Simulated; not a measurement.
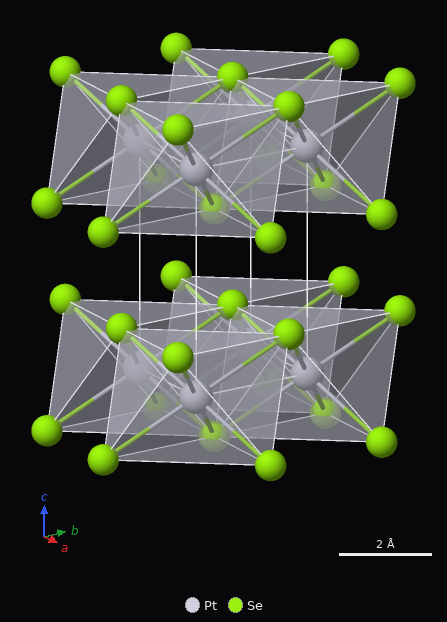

Figure 1. The structure as given in the input (polyhedral view of the cell of the calculation, seen slightly off an axis; polyhedra are completed across the faces of the cell).

**Geometry relaxation of PtSe2 (part 1 of 2)**

System: PtSe2 (P-3m1, 3 atoms in the cell).
Method: DFT PBEsol+D3(BJ), scalar-relativistic, plane waves, PAW, PAW set soft_1, no spin polarisation.

The structure derives from an entry of the Crystallography Open Database.

The input
```yaml
crystal:
  lattice:
    - [3.7240006046, 0.0, 0.0]
    - [-1.8620003023, 3.2250791273, 0.0]
    - [0.0, 0.0, 5.062]
  atoms:
    - { symbol: Pt, position: [0.0, 0.0, 0.0] }
    - { symbol: Se, position: [0.3333333333, 0.6666666667, 0.25] }
    - { symbol: Se, position: [0.6666666667, 0.3333333333, 0.75] }
basis:
  ecutwfc: 420
kpoints:
  mp_grid: { grid: [15, 15, 8] }
hamiltonian:
  xc: pbesol
  pseudopotentials: { kind: paw, paw: { folder: soft_1 } }
  dispersion: d3bj
scf:
  occupations: { method: gaussian, width: 0.1 }
output:
  forces: true
  stress: true
  eigenvalues: true
relax:
  adjacent_minimum: "off"
  f_tol: 0.005
  max_steps: 80
  cell: { stress_tol: 0.05 }
```

Launch command:
```bash
dft run input.yaml --threads 1 --pin off --max-ram 2048MiB --backend cpu --events-out ev --progress --plain --runs-dir out
```

The program's output
```
Warning: [file] the record states the generating functional pbe (its physics header spells it `PBE`), which answers neither for hamiltonian.xc's functional nor for the pbesol family's — results may be inconsistent (PPs are generated against a specific XC)
Warning: [file] the record states the generating functional pbe (its physics header spells it `PBE`), which answers neither for hamiltonian.xc's functional nor for the pbesol family's — results may be inconsistent (PPs are generated against a specific XC)
Engine: dft, aarch64-unknown-linux-gnu
Pseudopotentials: kind: paw
Pseudopotential: Pt, paw, valence charge 18, recommended cutoff 420 eV (normal), [file]
Pseudopotential: Se, paw, valence charge 16, recommended cutoff 420 eV (normal), [file]
Functional definition: PBEsol
  exchange = pbesol_x
  correlation = pbesol_c
Crystal: 3 atoms, lattice volume = 60.796 Å³
Basis set: ecut = 420 eV, 1205 PW (Γ), exchange–correlation on 50×50×72 points (8 copies of the dense FFT grid, shifted against one another)
Bands: 30, of which v1, the nominal top of the filled ones, is band 25 counted from 1 (24 counted from 0)
Symmetry: 12 space group operations
Space group: P-3m1 (ITA 164), of the structure as read, at distance tolerance 3.9e-5 Å
k-points: 192 of 1800
Non-local potential: Pt, projectors of the file, l = 0: 3, l = 1: 2, l = 2: 2, l = 3: 1
Non-local potential: Se, projectors of the file, l = 0: 2, l = 1: 2, l = 2: 3, l = 3: 1
PAW form: soft (Blöchl's): semilocal exchange-correlation on the pseudo side does not see the compensation charge
PAW frozen core: Pt, regenerated for the run's functional, and the local potential with it (the file was generated under x = pbe(κ = 0.804, μ = 0.2195149727645171), c = pbe(β = 0.06672455060314922))
PAW frozen core: Se, regenerated for the run's functional, and the local potential with it (the file was generated under x = pbe(κ = 0.804, μ = 0.2195149727645171), c = pbe(β = 0.06672455060314922))
PAW one-centre angular grid: Pt, 590 points (default); XC on 64 Gauss nodes
PAW one-centre angular grid: Se, 590 points (default); XC on 64 Gauss nodes
Initial density: superposition of atomic densities (chi_scale 0.1, normalization cell, long waves kept (reshape's long-wave potential 0.01 eV rms))
Initial wavefunctions: pseudopotential atomic-orbital guess
Functional: x = pbesol(κ = 0.804, μ = 0.12345679012345678), c = pbesol(β = 0.046)
SCF iter   1: F=—  HF=-23236.548065 eV  |F-HF|=—  |Δ(HF+E_count)|=         —  Δρ=5.18e-2  dr2=8.54e-1  ethr=3.10e-3  ⟨swp⟩=5.4  Hψ=21545  notcnv=0
preconditioner: auto → Kerker (q_TF=auto, 2.641 Å⁻¹)  [metal: Δε(μ)=0.078 eV  Ē_g=10.134 eV  σ=0.100 eV  W_gap=0.40  n_scr=22 (ndim 8)  ℏωp=22.3 eV  f_vac=0.017  D(μ)=0.36/eV (n_scr^D=0)]
SCF iter   2: F=—  HF=-23236.374569 eV  |F-HF|=—  |Δ(HF+E_count)|=   1.73e-1  Δρ=2.52e-2  dr2=2.32e-1  ethr=1.71e-3  ⟨swp⟩=2.0  Hψ=8096  notcnv=0  defer=148
preconditioner: auto → LDOS  [metal: Δε(μ)=0.028 eV  Ē_g=10.176 eV  σ=0.100 eV  W_gap=0.16  n_scr=22 (ndim 8)  ℏωp=22.3 eV  f_vac=0.018  D(μ)=0.66/eV (n_scr^D=2)  β→1.0]
SCF iter   3: F=—  HF=-23236.335120 eV  |F-HF|=—  |Δ(HF+E_count)|=   3.94e-2  Δρ=7.06e-3  dr2=9.17e-2  ethr=4.63e-4  ⟨swp⟩=2.6  Hψ=8660  notcnv=0  defer=148
SCF iter   4: F=—  HF=-23236.315165 eV  |F-HF|=—  |Δ(HF+E_count)|=   2.00e-2  Δρ=2.00e-3  dr2=5.35e-3  ethr=1.83e-4  ⟨swp⟩=2.3  Hψ=9564  notcnv=0  defer=148
SCF iter   5: F=—  HF=-23236.313515 eV  |F-HF|=—  |Δ(HF+E_count)|=   1.65e-3  Δρ=3.40e-4  dr2=4.62e-5  ethr=1.07e-5  ⟨swp⟩=2.0  Hψ=7639  notcnv=0  defer=147
SCF iter   6: F=—  HF=-23236.313551 eV  |F-HF|=—  |Δ(HF+E_count)|=   3.54e-5  Δρ=6.16e-5  dr2=2.87e-6  ethr=9.23e-8  ⟨swp⟩=2.3  Hψ=10042  notcnv=0  defer=147
SCF iter   7: F=—  HF=-23236.313550 eV  |F-HF|=—  |Δ(HF+E_count)|=   2.59e-7  Δρ=1.00e-5  dr2=5.11e-8  ethr=2.00e-10  ⟨swp⟩=7.5  Hψ=30975  notcnv=0
SCF iter   8: F=-23236.313550 eV  HF=-23236.313550 eV  |F-HF|=4.18e-10  |Δ(HF+E_count)|=   4.54e-9  Δρ=2.65e-6  dr2=2.36e-9  ethr=1.02e-10  ⟨swp⟩=4.4  Hψ=21375  notcnv=0
SCF 1 converged in 8 iterations: F = -23236.313550 eV  dr2 = 2.36e-9
  greatest PAW one-centre occupation: 1.000 electrons in one spin orbital (limit 2), on the Pt atom at site 0 (counted from 0), in its partial waves of l = 0
relax step   1: F+E_penalty+E_count = -23236.31355030 eV  Δ(F+E_penalty+E_count) = +0.000e0 eV  max|allowed force component| = 3.133e-1 eV/Å  Δτ_max = 0.0000 Å  P = -1.363 GPa  Ω = 60.796 Å³  (8 SCF iters, dr2 threshold 1.00e-7 eV, accepted)
Crystal: 3 atoms, lattice volume = 56.180 Å³
Basis set: ecut = 420 eV, 1073 PW (Γ), exchange–correlation on 50×50×72 points (8 copies of the dense FFT grid, shifted against one another)
Initial density: handed on by an earlier stage of this run
Initial wavefunctions: those handed on with the density
iter 1 solved again at ethr=8.33e-5 eV; its pass at ethr=3.10e-3 eV (dr2=4.16e-2 eV) is discarded
SCF iter   1: F=—  HF=-23236.384867 eV  |F-HF|=—  |Δ(HF+E_count)|=         —  Δρ=1.04e-2  dr2=4.03e-2  ethr=8.33e-5  ⟨swp⟩=2.1  Hψ=32712  notcnv=0
preconditioner: auto → Kerker (q_TF=auto, 2.676 Å⁻¹)  [metal: Δε(μ)=0.013 eV  Ē_g=10.305 eV  σ=0.100 eV  W_gap=0.07  n_scr=22 (ndim 8)  ℏωp=23.2 eV  f_vac=0.008  D(μ)=0.88/eV (n_scr^D=2)]
SCF iter   2: F=—  HF=-23236.376628 eV  |F-HF|=—  |Δ(HF+E_count)|=   8.24e-3  Δρ=5.55e-3  dr2=1.19e-2  ethr=8.06e-5  ⟨swp⟩=2.1  Hψ=6817  notcnv=0
SCF iter   3: F=—  HF=-23236.374056 eV  |F-HF|=—  |Δ(HF+E_count)|=   2.57e-3  Δρ=1.24e-3  dr2=8.29e-4  ethr=2.37e-5  ⟨swp⟩=2.0  Hψ=10804  notcnv=0
SCF iter   4: F=—  HF=-23236.374088 eV  |F-HF|=—  |Δ(HF+E_count)|=   3.24e-5  Δρ=6.80e-4  dr2=1.68e-4  ethr=1.66e-6  ⟨swp⟩=2.6  Hψ=9993  notcnv=0
SCF iter   5: F=—  HF=-23236.374091 eV  |F-HF|=—  |Δ(HF+E_count)|=   3.44e-6  Δρ=1.54e-4  dr2=3.03e-5  ethr=3.37e-7  ⟨swp⟩=2.0  Hψ=7697  notcnv=0
SCF iter   6: F=—  HF=-23236.374088 eV  |F-HF|=—  |Δ(HF+E_count)|=   3.61e-6  Δρ=8.68e-5  dr2=8.67e-6  ethr=6.07e-8  ⟨swp⟩=2.0  Hψ=9788  notcnv=0
SCF iter   7: F=—  HF=-23236.374087 eV  |F-HF|=—  |Δ(HF+E_count)|=   1.03e-6  Δρ=3.69e-5  dr2=8.37e-7  ethr=1.73e-8  ⟨swp⟩=2.0  Hψ=9802  notcnv=0
SCF iter   8: F=-23236.374087 eV  HF=-23236.374087 eV  |F-HF|=1.06e-8  |Δ(HF+E_count)|=   9.40e-8  Δρ=1.22e-5  dr2=9.09e-8  ethr=6.00e-10  ⟨swp⟩=5.1  Hψ=25190  notcnv=0
SCF 2 converged in 8 iterations: F = -23236.374087 eV  dr2 = 9.09e-8
relax step   2: F+E_penalty+E_count = -23236.37408675 eV  Δ(F+E_penalty+E_count) = -6.054e-2 eV  max|allowed force component| = 2.503e-1 eV/Å  Δτ_max = 0.1282 Å  P = +0.520 GPa  Ω = 56.180 Å³  energy of the carried Pulay correction = +1.248e-3 eV  (8 SCF iters, dr2 threshold 3.00e-7 eV, accepted)
Crystal: 3 atoms, lattice volume = 56.320 Å³
Basis set: ecut = 420 eV, 1107 PW (Γ), exchange–correlation on 50×50×72 points (8 copies of the dense FFT grid, shifted against one another)
iter 1 solved again at ethr=3.73e-6 eV; its pass at ethr=3.10e-3 eV (dr2=1.87e-3 eV) is discarded
SCF iter   1: F=—  HF=-23236.403826 eV  |F-HF|=—  |Δ(HF+E_count)|=         —  Δρ=2.37e-3  dr2=1.99e-3  ethr=3.73e-6  ⟨swp⟩=2.4  Hψ=35993  notcnv=0
preconditioner: auto → LDOS  [metal: Δε(μ)=0.021 eV  Ē_g=10.282 eV  σ=0.100 eV  W_gap=0.12  n_scr=22 (ndim 8)  ℏωp=23.2 eV  f_vac=0.010  D(μ)=0.67/eV (n_scr^D=2)  β→1.0]
SCF iter   2: F=—  HF=-23236.403962 eV  |F-HF|=—  |Δ(HF+E_count)|=   1.35e-4  Δρ=1.07e-3  dr2=1.55e-3  ethr=3.73e-6  ⟨swp⟩=2.7  Hψ=11557  notcnv=0
preconditioner: auto → Kerker (q_TF=auto, 2.675 Å⁻¹)  [metal: Δε(μ)=0.030 eV  Ē_g=10.287 eV  σ=0.100 eV  W_gap=0.17  n_scr=22 (ndim 8)  ℏωp=23.2 eV  f_vac=0.010  D(μ)=0.68/eV (n_scr^D=2)  β→0.5]
SCF iter   3: F=—  HF=-23236.403430 eV  |F-HF|=—  |Δ(HF+E_count)|=   5.31e-4  Δρ=5.09e-4  dr2=6.35e-5  ethr=3.09e-6  ⟨swp⟩=2.0  Hψ=7497  notcnv=0
SCF iter   4: F=—  HF=-23236.403439 eV  |F-HF|=—  |Δ(HF+E_count)|=   8.75e-6  Δρ=7.05e-5  dr2=2.11e-6  ethr=1.27e-7  ⟨swp⟩=2.3  Hψ=9349  notcnv=0
SCF iter   5: F=—  HF=-23236.403440 eV  |F-HF|=—  |Δ(HF+E_count)|=   9.03e-7  Δρ=3.19e-5  dr2=5.66e-7  ethr=6.00e-10  ⟨swp⟩=7.0  Hψ=31552  notcnv=0
SCF iter   6: F=-23236.403440 eV  HF=-23236.403440 eV  |F-HF|=1.03e-8  |Δ(HF+E_count)|=   7.46e-8  Δρ=1.20e-5  dr2=7.14e-8  ethr=6.00e-10  ⟨swp⟩=5.9  Hψ=25579  notcnv=0
SCF 3 converged in 6 iterations: F = -23236.403440 eV  dr2 = 7.14e-8
relax step   3: F+E_penalty+E_count = -23236.40344004 eV  Δ(F+E_penalty+E_count) = -2.935e-2 eV  max|allowed force component| = 1.422e-1 eV/Å  Δτ_max = 0.0094 Å  P = -0.379 GPa  Ω = 56.320 Å³  energy of the carried Pulay correction = +1.209e-3 eV  (6 SCF iters, dr2 threshold 3.00e-7 eV, accepted)
Crystal: 3 atoms, lattice volume = 55.653 Å³
Basis set: ecut = 420 eV, 1083 PW (Γ), exchange–correlation on 50×50×72 points (8 copies of the dense FFT grid, shifted against one another)
iter 1 solved again at ethr=3.64e-6 eV; its pass at ethr=3.10e-3 eV (dr2=1.82e-3 eV) is discarded
SCF iter   1: F=—  HF=-23236.404661 eV  |F-HF|=—  |Δ(HF+E_count)|=         —  Δρ=1.48e-3  dr2=1.62e-3  ethr=3.64e-6  ⟨swp⟩=2.8  Hψ=32725  notcnv=0
preconditioner: auto → Kerker (q_TF=auto, 2.680 Å⁻¹)  [metal: Δε(μ)=0.043 eV  Ē_g=10.386 eV  σ=0.100 eV  W_gap=0.24  n_scr=20 (ndim 8)  ℏωp=23.3 eV  f_vac=0.009  D(μ)=0.62/eV (n_scr^D=2)]
SCF iter   2: F=—  HF=-23236.404425 eV  |F-HF|=—  |Δ(HF+E_count)|=   2.36e-4  Δρ=7.22e-4  dr2=3.17e-4  ethr=3.24e-6  ⟨swp⟩=1.8  Hψ=6118  notcnv=0
SCF iter   3: F=—  HF=-23236.404387 eV  |F-HF|=—  |Δ(HF+E_count)|=   3.77e-5  Δρ=2.83e-4  dr2=6.63e-5  ethr=6.35e-7  ⟨swp⟩=2.4  Hψ=8225  notcnv=0
SCF iter   4: F=—  HF=-23236.404381 eV  |F-HF|=—  |Δ(HF+E_count)|=   6.46e-6  Δρ=1.14e-4  dr2=1.03e-5  ethr=1.33e-7  ⟨swp⟩=2.4  Hψ=10045  notcnv=0
SCF iter   5: F=—  HF=-23236.404379 eV  |F-HF|=—  |Δ(HF+E_count)|=   2.31e-6  Δρ=5.38e-5  dr2=2.41e-6  ethr=2.05e-8  ⟨swp⟩=2.0  Hψ=8444  notcnv=0
SCF iter   6: F=—  HF=-23236.404378 eV  |F-HF|=—  |Δ(HF+E_count)|=   3.37e-7  Δρ=2.66e-5  dr2=3.87e-7  ethr=4.82e-9  ⟨swp⟩=2.9  Hψ=10245  notcnv=0
SCF iter   7: F=-23236.404378 eV  HF=-23236.404378 eV  |F-HF|=1.86e-7  |Δ(HF+E_count)|=   2.54e-8  Δρ=1.58e-5  dr2=2.23e-7  ethr=6.00e-10  ⟨swp⟩=6.1  Hψ=29756  notcnv=0
SCF 4 converged in 7 iterations: F = -23236.404378 eV  dr2 = 2.23e-7
relax step   4: F+E_penalty+E_count = -23236.40437821 eV  Δ(F+E_penalty+E_count) = -9.382e-4 eV  max|allowed force component| = 1.206e-1 eV/Å  Δτ_max = 0.0107 Å  P = +1.700 GPa  Ω = 55.653 Å³  energy of the carried Pulay correction = +1.397e-3 eV  (7 SCF iters, dr2 threshold 3.00e-7 eV, accepted)
Crystal: 3 atoms, lattice volume = 55.995 Å³
Basis set: ecut = 420 eV, 1095 PW (Γ), exchange–correlation on 50×50×72 points (8 copies of the dense FFT grid, shifted against one another)
iter 1 solved again at ethr=1.47e-6 eV; its pass at ethr=3.10e-3 eV (dr2=7.37e-4 eV) is discarded
SCF iter   1: F=—  HF=-23236.408870 eV  |F-HF|=—  |Δ(HF+E_count)|=         —  Δρ=1.29e-3  dr2=9.09e-4  ethr=1.47e-6  ⟨swp⟩=3.0  Hψ=35466  notcnv=0
preconditioner: auto → Kerker (q_TF=auto, 2.677 Å⁻¹)  [metal: Δε(μ)=0.032 eV  Ē_g=10.322 eV  σ=0.100 eV  W_gap=0.18  n_scr=20 (ndim 8)  ℏωp=23.3 eV  f_vac=0.009  D(μ)=0.65/eV (n_scr^D=2)]
SCF iter   2: F=—  HF=-23236.408725 eV  |F-HF|=—  |Δ(HF+E_count)|=   1.45e-4  Δρ=5.81e-4  dr2=1.39e-4  ethr=1.47e-6  ⟨swp⟩=2.8  Hψ=9364  notcnv=0
SCF iter   3: F=—  HF=-23236.408710 eV  |F-HF|=—  |Δ(HF+E_count)|=   1.43e-5  Δρ=2.62e-4  dr2=4.69e-5  ethr=2.78e-7  ⟨swp⟩=1.4  Hψ=6732  notcnv=0
SCF iter   4: F=—  HF=-23236.408704 eV  |F-HF|=—  |Δ(HF+E_count)|=   5.95e-6  Δρ=7.75e-5  dr2=6.26e-6  ethr=9.39e-8  ⟨swp⟩=2.1  Hψ=9585  notcnv=0
SCF iter   5: F=—  HF=-23236.408703 eV  |F-HF|=—  |Δ(HF+E_count)|=   1.39e-6  Δρ=4.03e-5  dr2=1.92e-6  ethr=1.25e-8  ⟨swp⟩=2.0  Hψ=8909  notcnv=0
SCF iter   6: F=-23236.408703 eV  HF=-23236.408703 eV  |F-HF|=4.87e-9  |Δ(HF+E_count)|=   3.84e-8  Δρ=1.62e-5  dr2=1.31e-7  ethr=6.00e-10  ⟨swp⟩=5.0  Hψ=31794  notcnv=0
SCF 5 converged in 6 iterations: F = -23236.408703 eV  dr2 = 1.31e-7
relax step   5: F+E_penalty+E_count = -23236.40870314 eV  Δ(F+E_penalty+E_count) = -4.325e-3 eV  max|allowed force component| = 1.122e-2 eV/Å  Δτ_max = 0.0055 Å  P = +0.032 GPa  Ω = 55.995 Å³  energy of the carried Pulay correction = +1.300e-3 eV  (6 SCF iters, dr2 threshold 3.00e-7 eV, accepted)
Crystal: 3 atoms, lattice volume = 56.048 Å³
iter 1 solved again at ethr=1.95e-8 eV; its pass at ethr=3.10e-3 eV (dr2=9.76e-6 eV) is discarded
SCF iter   1: F=—  HF=-23236.408722 eV  |F-HF|=—  |Δ(HF+E_count)|=         —  Δρ=1.24e-4  dr2=6.06e-6  ethr=1.95e-8  ⟨swp⟩=3.0  Hψ=32548  notcnv=0
preconditioner: auto → Kerker (q_TF=auto, 2.677 Å⁻¹)  [metal: Δε(μ)=0.040 eV  Ē_g=10.319 eV  σ=0.100 eV  W_gap=0.22  n_scr=20 (ndim 8)  ℏωp=23.3 eV  f_vac=0.009  D(μ)=0.63/eV (n_scr^D=2)]
SCF iter   2: F=—  HF=-23236.408722 eV  |F-HF|=—  |Δ(HF+E_count)|=   2.63e-7  Δρ=6.43e-5  dr2=1.49e-6  ethr=1.21e-8  ⟨swp⟩=1.1  Hψ=5782  notcnv=0
SCF iter   3: F=—  HF=-23236.408722 eV  |F-HF|=—  |Δ(HF+E_count)|=   1.71e-7  Δρ=1.58e-5  dr2=1.04e-7  ethr=2.97e-9  ⟨swp⟩=2.0  Hψ=9098  notcnv=0
SCF iter   4: F=—  HF=-23236.408722 eV  |F-HF|=—  |Δ(HF+E_count)|=   2.88e-8  Δρ=7.28e-6  dr2=1.77e-8  ethr=2.08e-10  ⟨swp⟩=2.0  Hψ=10311  notcnv=0
SCF iter   5: F=-23236.408722 eV  HF=-23236.408722 eV  |F-HF|=3.47e-9  |Δ(HF+E_count)|=  3.46e-10  Δρ=1.76e-6  dr2=2.95e-9  ethr=2.27e-11  ⟨swp⟩=5.0  Hψ=23417  notcnv=0
SCF 6 converged in 5 iterations: F = -23236.408722 eV  dr2 = 2.95e-9
```

Run time: a run of the PBEsol+D3(BJ) cell relaxation behind this (3 atoms in its input) took 2.3 min of wall time on one thread of Arm Neoverse V1, with a peak memory of 0.54 GiB. The host was shared, so the time is rough. The program was a development build.
